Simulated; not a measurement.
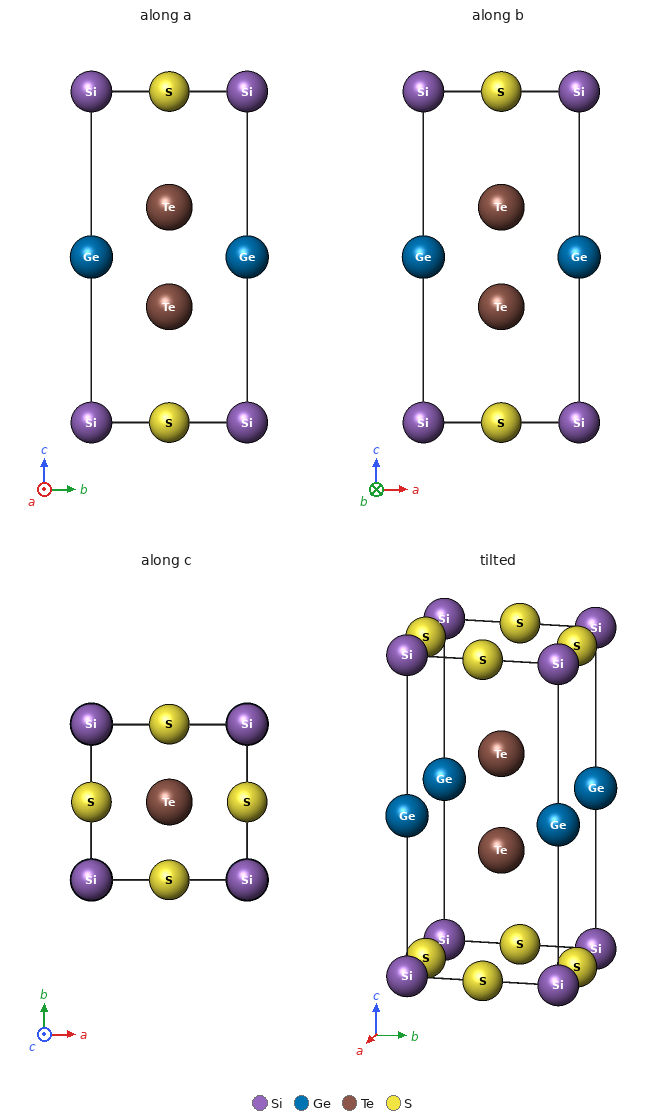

The crystal in a spheres-only representation, seen along the a axis, along the b axis, along the c axis and slightly off an axis. Lines trace the edges of the conventional unit cell.

Lattice parameters: a = 4.331 Å, b = 4.331 Å, c = 9.204 Å, α = 90.00°, β = 90.00°, γ = 90.00°. Put a along x and b in the xy plane.

Q: Convert the drawing into a POSCAR file, with free fractional coordinates to two decimals.

A:
```
Si Ge Te S
1.0
     4.331    0.000    0.000
     0.000    4.331    0.000
     0.000    0.000    9.204
Si Ge Te S
1 1 2 2
Direct
  0.00 0.00 0.00
  0.00 0.00 0.50
  0.50 0.50 0.65
  0.50 0.50 0.35
  0.50 0.00 0.00
  0.00 0.50 0.00
```

The initial geometry was a structure type filled with these elements by a generator (whether the compound takes this form wasn't checked). Earlier steps of the study may have refined or changed the cell and positions. It was the input of a calculation with the program.

Cost: the PBE single point behind this (12 atoms in its input) needed 51 s of wall time on one thread of Arm Neoverse V1, with a peak memory of 0.95 GiB. The host was shared, so the time is rough. The program was a development build.
